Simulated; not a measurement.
# GeAs+ (triplet): one geometry, many settings

Aim: run GeAs+ (triplet) at one geometry under a spread of methods and options, and see what each costs and gives.

Program: an electronic-structure code, Gaussian basis. Level of theory: the settings change from run to run. These are calculated values, not measurements.

15 further runs of the same task are left out: 4 that didn't finish, 11 set aside as unsound or not needed. Runs told in other sessions of the task aren't counted.

**1. What is computed**

The geometry is a PBE0/def2-TZVP stationary point (not a proven minimum) of the parent state, kept for this charge and spin. No spin-orbit coupling is included. The filled d shell of Ge, As may be among the frozen orbitals whatever the setting's name suggests.

2 atoms, charge 1, spin multiplicity 3.

Atoms are counted from 1 here; the program's logs count them from 0.

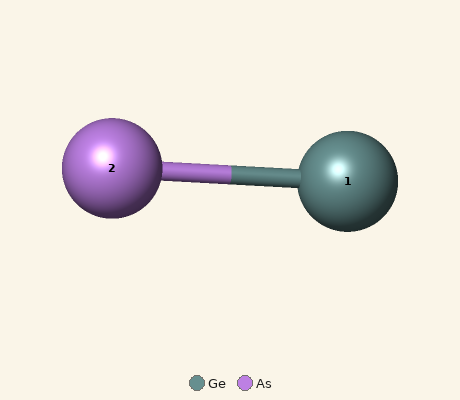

The geometry (germanium teal, arsenic purple); atoms are numbered from 1 in the order of the file.

**2. BCCD(T) on ROHF/6-31G**

in.yaml

```yaml
crystal:
  periodic: [false, false, false]
  atoms:
    - {symbol: Ge, position_ang: [0.000000, 0.000000, 0.000000]}
    - {symbol: As, position_ang: [0.000000, 0.000000, 2.531100]}
basis:
  gaussian: {orbitals: 6-31G}
total_charge: 1
magnetization: {spin_polarized: false, initial_magnetization: 2}
correlation: {method: bccd_t, electrons: outside_noble_gas}
```

Started as:

```console
$ dft run in.yaml --threads 1 --pin off --events-out ev --progress --plain --max-ram 2393MiB
```

Standard output, cut to the lines that bear on the results:

```text
Functional definition: HF
  name "HF"
  cite "Fock, Z. Phys. 61, 126 (1930) doi:10.1007/BF01340294"
  parent pbe
[...]
504 factors; integrals over basis functions are off by at most 5.4e-4 eV
[...]
mean field -117242.68536114 eV, -4308.5892170754 hartree, gradient 1.6e-6 eV, S^2 2.000000; 14 other end points of the search recorded, 0 dependent functions left out
[...]
determinant -117242.68536114 eV, -4308.5892170754 hartree, with singles and doubles -117245.03244615 eV, -4308.6754708587 hartree
determinant -117241.51742584 eV, -4308.5462962450 hartree, with singles and doubles -117244.59694185 eV, -4308.6594663708 hartree
determinant -117240.64084882 eV, -4308.5140826334 hartree, with singles and doubles -117242.55638997 eV, -4308.5844774723 hartree
determinant -117239.88580366 eV, -4308.4863352358 hartree, with singles and doubles -117241.93002771 eV, -4308.5614590837 hartree
determinant -117239.64136559 eV, -4308.4773523021 hartree, with singles and doubles -117242.25505805 eV, -4308.5734037287 hartree
determinant -117239.29495732 eV, -4308.4646220333 hartree, with singles and doubles -117241.78243653 eV, -4308.5560352079 hartree
determinant -117234.76401208 eV, -4308.2981128669 hartree, with singles and doubles -117238.99765283 eV, -4308.4536962946 hartree
determinant -117242.68536114 eV, -4308.5892170754 hartree, with singles and doubles -117245.05054165 eV, -4308.6761358560 hartree
determinant -117241.51742584 eV, -4308.5462962450 hartree, with singles and doubles -117244.62003434 eV, -4308.6603150044 hartree
28 core orbitals not correlated: weight in the atoms' cores, before any rotation towards them, 0.999 or more for the frozen orbitals, at most 0.000 for the correlated occupied ones
reference -117242.68536114 eV, -4308.5892170754 hartree; 5, 3 occupied and 25, 27 virtual orbitals, 504 factors
second order -1.71944669 eV of doubles, -0.02873489 eV of singles
cycle   1  -2.34851165 eV  change    1.7e-2 eV  update   2.5e-2
[...]
cycle  10  -2.33836738 eV  change    1.2e-6 eV  update   4.6e-6
perturbative correction -0.09676942 eV, -0.0035562107 hartree
Total energy: -117245.12049794 eV, -4308.6787067024 hartree
```

Run time: 18 s. Hardware: 1 thread of Arm Neoverse V1, shared host.

From the report: correlation -2.4351 eV; largest double amplitude 0.10.

**3. CCSD on ROHF/def2-SVP**

in.yaml

```yaml
crystal:
  periodic: [false, false, false]
  atoms:
    - {symbol: Ge, position_ang: [0.000000, 0.000000, 0.000000]}
    - {symbol: As, position_ang: [0.000000, 0.000000, 2.531100]}
basis:
  gaussian: {orbitals: def2-SVP}
total_charge: 1
magnetization: {spin_polarized: false, initial_magnetization: 2}
correlation: {method: ccsd, electrons: outside_noble_gas}
```

Launched as before.

Standard output, cut to the lines that bear on the results:

```text
Functional definition: HF
  name "HF"
  cite "Fock, Z. Phys. 61, 126 (1930) doi:10.1007/BF01340294"
  parent pbe
[...]
629 factors; integrals over basis functions are off by at most 7.9e-4 eV
[...]
mean field -117246.63591966 eV, -4308.7343974232 hartree, gradient 2.0e-6 eV, S^2 2.000000; 14 other end points of the search recorded, 0 dependent functions left out
[...]
determinant -117246.63591966 eV, -4308.7343974232 hartree, with singles and doubles -117250.83465440 eV, -4308.8886980789 hartree
determinant -117245.28660154 eV, -4308.6848108970 hartree, with singles and doubles -117250.07218151 eV, -4308.8606777170 hartree
determinant -117244.39129405 eV, -4308.6519089536 hartree, with singles and doubles -117248.37313647 eV, -4308.7982389637 hartree
determinant -117243.49245133 eV, -4308.6188770929 hartree, with singles and doubles -117247.99878169 eV, -4308.7844816792 hartree
determinant -117243.48425887 eV, -4308.6185760255 hartree, with singles and doubles -117247.63337343 eV, -4308.7710531731 hartree
determinant -117238.49537159 eV, -4308.4352377997 hartree, with singles and doubles -117244.44195283 eV, -4308.6537706296 hartree
28 core orbitals not correlated: weight in the atoms' cores, before any rotation towards them, 1.000 or more for the frozen orbitals, at most 0.000 for the correlated occupied ones
reference -117246.63591966 eV, -4308.7343974232 hartree; 5, 3 occupied and 31, 33 virtual orbitals, 629 factors
second order -3.27601624 eV of doubles, -0.06437323 eV of singles
cycle   1  -4.18405852 eV  change   -6.1e-2 eV  update   9.1e-3
[...]
cycle   9  -4.18703310 eV  change    2.7e-6 eV  update   4.4e-6
Total energy: -117250.82295276 eV, -4308.8882680517 hartree
```

Run time: 21 s. Hardware: 1 thread of Arm Neoverse V1, shared host.

From the report: correlation -4.1870 eV; T1 0.038; largest double amplitude 0.10.

**4. MP2 on ROHF/def2-SVPD**

in.yaml

```yaml
crystal:
  periodic: [false, false, false]
  atoms:
    - {symbol: Ge, position_ang: [0.000000, 0.000000, 0.000000]}
    - {symbol: As, position_ang: [0.000000, 0.000000, 2.531100]}
basis:
  gaussian: {orbitals: def2-SVPD}
total_charge: 1
magnetization: {spin_polarized: false, initial_magnetization: 2}
correlation: {method: mp2, electrons: outside_noble_gas}
output: {forces: true}
```

Same command.

Standard output, cut to the lines that bear on the results:

```text
Functional definition: HF
  name "HF"
  cite "Fock, Z. Phys. 61, 126 (1930) doi:10.1007/BF01340294"
  parent pbe
[...]
725 factors; integrals over basis functions are off by at most 6.6e-4 eV
[...]
mean field -117246.73085325 eV, -4308.7378861686 hartree, gradient 4.4e-6 eV, S^2 2.000000; 7 other end points of the search recorded, 0 dependent functions left out
[...]
28 core orbitals not correlated: weight in the atoms' cores, before any rotation towards them, 1.000 or more for the frozen orbitals, at most 0.000 for the correlated occupied ones
reference -117246.73085325 eV, -4308.7378861686 hartree; 5, 3 occupied and 43, 45 virtual orbitals, 725 factors
second order -3.35161083 eV of doubles, -0.06788741 eV of singles
[...]
Total energy: -117250.15035150 eV, -4308.8635504112 hartree
Atom 0 at     0.000000     0.000000     0.000000 Å, force     0.000000    -0.000000     1.087040 eV/Å
Atom 1 at     0.000000     0.000000     2.531100 Å, force    -0.000000     0.000000    -1.087040 eV/Å
Dipole moment:    -0.000000     0.000000    -0.455013 e Å
```

Wall time 17 s (1 thread of Arm Neoverse V1, shared host).

**5. CISD/cc-pVTZ**

in.yaml

```yaml
crystal:
  periodic: [false, false, false]
  atoms:
    - {symbol: Ge, position_ang: [0.000000, 0.000000, 0.000000]}
    - {symbol: As, position_ang: [0.000000, 0.000000, 2.531100]}
basis:
  gaussian: {orbitals: cc-pVTZ}
total_charge: 1
magnetization: {spin_polarized: false, initial_magnetization: 2}
correlation: {active_space: {ras: {orbitals: [3, 2, 53], electrons: 8, max_holes: 2, max_particles: 2}, fixed_orbitals: true}}
accuracy: high
```

Launched as before.

Standard output, cut to the lines that bear on the results:

```text
Functional definition: HF
  name "HF"
  cite "Fock, Z. Phys. 61, 126 (1930) doi:10.1007/BF01340294"
  parent pbe
[...]
1099 factors; integrals over basis functions are off by at most 4.5e-9 eV
[...]
mean field -117263.66471923 eV, -4309.3601942651 hartree, gradient 2.3e-8 eV, S^2 2.000000; 12 other end points of the search recorded, 0 dependent functions left out
reference -117263.66471923 eV, -4309.3601942651 hartree; 33, 31 occupied and 53, 55 virtual orbitals, 1099 factors
state -117268.23001234 eV, -4309.5279656924 hartree
Total energy: -117268.23001234 eV, -4309.5279656924 hartree
```

It took 16 s on 1 thread of Arm Neoverse V1, shared host.

From the report: 59,504 determinants.

**6. CCSD on ROHF/aug-cc-pVDZ**

in.yaml

```yaml
crystal:
  periodic: [false, false, false]
  atoms:
    - {symbol: Ge, position_ang: [0.000000, 0.000000, 0.000000]}
    - {symbol: As, position_ang: [0.000000, 0.000000, 2.531100]}
basis:
  gaussian: {orbitals: aug-cc-pVDZ}
total_charge: 1
magnetization: {spin_polarized: false, initial_magnetization: 2}
correlation: {method: ccsd, electrons: outside_noble_gas}
accuracy: high
scf: {lower_state_search: full}
```

Launched as before.

Standard output, cut to the lines that bear on the results:

```text
Functional definition: HF
  name "HF"
  cite "Fock, Z. Phys. 61, 126 (1930) doi:10.1007/BF01340294"
  parent pbe
[...]
1265 factors; integrals over basis functions are off by at most 4.5e-9 eV
[...]
mean field -117259.89790391 eV, -4309.2217663552 hartree, gradient 4.2e-8 eV, S^2 2.000000; 18 other end points of the search recorded, 0 dependent functions left out
[...]
determinant -117259.89790391 eV, -4309.2217663552 hartree, with singles and doubles -117264.11487183 eV, -4309.3767370680 hartree
determinant -117258.53893494 eV, -4309.1718251666 hartree, with singles and doubles -117263.33499420 eV, -4309.3480770937 hartree
determinant -117257.63198637 eV, -4309.1384954214 hartree, with singles and doubles -117261.62376257 eV, -4309.2851904911 hartree
determinant -117256.74433292 eV, -4309.1058747590 hartree, with singles and doubles -117261.25945431 eV, -4309.2718024097 hartree
determinant -117256.71133829 eV, -4309.1046622286 hartree, with singles and doubles -117260.87664010 eV, -4309.2577342469 hartree
determinant -117251.65400740 eV, -4308.9188087465 hartree, with singles and doubles -117257.69031025 eV, -4309.1406387846 hartree
28 core orbitals not correlated: weight in the atoms' cores, before any rotation towards them, 1.000 or more for the frozen orbitals, at most 0.000 for the correlated occupied ones
reference -117259.89790391 eV, -4309.2217663552 hartree; 5, 3 occupied and 39, 41 virtual orbitals, 1265 factors
second order -3.29780343 eV of doubles, -0.06741012 eV of singles
cycle   1  -4.20920785 eV  change   -7.6e-2 eV  update   1.4e-2
[...]
cycle  23  -4.21409363 eV  change  -2.5e-10 eV  update  3.4e-10
Total energy: -117264.11199754 eV, -4309.3766314398 hartree
```

It took 40 s on 1 thread of Arm Neoverse V1, shared host; peak memory 0.27 GiB.

From the report: correlation -4.2141 eV; T1 0.038; largest double amplitude 0.06.

**7. BCCD on UHF/def2-SVP**

in.yaml

```yaml
crystal:
  periodic: [false, false, false]
  atoms:
    - {symbol: Ge, position_ang: [0.000000, 0.000000, 0.000000]}
    - {symbol: As, position_ang: [0.000000, 0.000000, 2.531100]}
basis:
  gaussian: {orbitals: def2-SVP}
total_charge: 1
magnetization: {spin_polarized: true, initial_magnetization: 2}
correlation: {method: bccd, electrons: outside_noble_gas}
accuracy: high
output: {forces: true}
```

Launched as before.

Standard output, cut to the lines that bear on the results:

```text
Functional definition: HF
  name "HF"
  cite "Fock, Z. Phys. 61, 126 (1930) doi:10.1007/BF01340294"
  parent pbe
[...]
1043 factors; integrals over basis functions are off by at most 4.7e-9 eV
[...]
mean field -117246.75791957 eV, -4308.7388808372 hartree, gradient 7.4e-8 eV, S^2 2.020042; 20 other end points of the search recorded, 0 dependent functions left out
determinant -117246.75791957 eV, -4308.7388808372 hartree, with singles and doubles -117250.84503586 eV, -4308.8890795907 hartree
determinant -117246.35123750 eV, -4308.7239355468 hartree, with singles and doubles -117250.12253186 eV, -4308.8625280583 hartree
determinant -117245.88554223 eV, -4308.7068215614 hartree, with singles and doubles -117249.90855772 eV, -4308.8546646536 hartree
determinant -117245.45218665 eV, -4308.6908960374 hartree, with singles and doubles -117250.07629386 eV, -4308.8608288433 hartree
[...]
determinant -117244.59932638 eV, -4308.6595540008 hartree, with singles and doubles -117248.38169223 eV, -4308.7985533820 hartree
determinant -117243.72042011 eV, -4308.6272547910 hartree, with singles and doubles -117247.65037733 eV, -4308.7716780550 hartree
28 core orbitals not correlated: weight in the atoms' cores, before any rotation towards them, 1.000 or more for the frozen orbitals, at most 0.000 for the correlated occupied ones
reference -117246.75791957 eV, -4308.7388808372 hartree; 5, 3 occupied and 31, 33 virtual orbitals, 1043 factors
second order -3.19696149 eV of doubles, -0.00000000 eV of singles
cycle   1  -4.06076323 eV  change   -4.8e-2 eV  update   2.1e-2
[...]
cycle  24  -4.05480066 eV  change   5.4e-12 eV  update  5.5e-10
[...]
Total energy: -117250.81272023 eV, -4308.8878920131 hartree
Atom 0 at     0.000000     0.000000     0.000000 Å, force    -0.000000    -0.000000     0.856041 eV/Å
Atom 1 at     0.000000     0.000000     2.531100 Å, force     0.000000     0.000000    -0.856041 eV/Å
Dipole moment:    -0.000000    -0.000000    -0.467899 e Å
```

Run time: 72 s. Hardware: 1 thread of Arm Neoverse V1, shared host; peak memory 0.27 GiB.

From the report: ⟨S²⟩ of the determinant 2.020 (pure triplet: 2.00); correlation -4.0548 eV; largest double amplitude 0.10.

**8. All runs side by side**

Where basis and cores are those of an earlier UCCSDT(Q)/cc-pVTZ run (-117268.8588 eV), and the records show the same count of frozen orbitals and kind of state, the miss against it is given; a blank cell means that this couldn't be shown.

```
                   level         correlated  functions   energy (eV)  from UCCSDT(Q) (meV)  time
   BCCD(T) on ROHF/6-31G  outside noble gas         58  -117245.1205                        18 s
   CCSD on ROHF/def2-SVP  outside noble gas         64  -117250.8230                        21 s
   MP2 on ROHF/def2-SVPD  outside noble gas         76  -117250.1504                        17 s
            CISD/cc-pVTZ  outside noble gas         86  -117268.2300                 628.7  16 s
CCSD on ROHF/aug-cc-pVDZ  outside noble gas         72  -117264.1120                        40 s
    BCCD on UHF/def2-SVP  outside noble gas         64  -117250.8127                        72 s
```

**9. What came out**

| quantity | value |
| --- | --- |
| runs | 6 |
| quickest | CISD/cc-pVTZ, 16 s |
| slowest | BCCD on UHF/def2-SVP, 72 s |

Total energies in different bases, with other cores or another treatment of relativity can't be set against each other. «valence» and «outside noble gas» are the program's key words; the logs give how many orbitals each freezes, and for Ga to Kr the 3d shell needn't follow the word's plain sense. BCCD on UHF/def2-SVP took 4 times as long as CISD/cc-pVTZ; the jobs differ in more than the method.
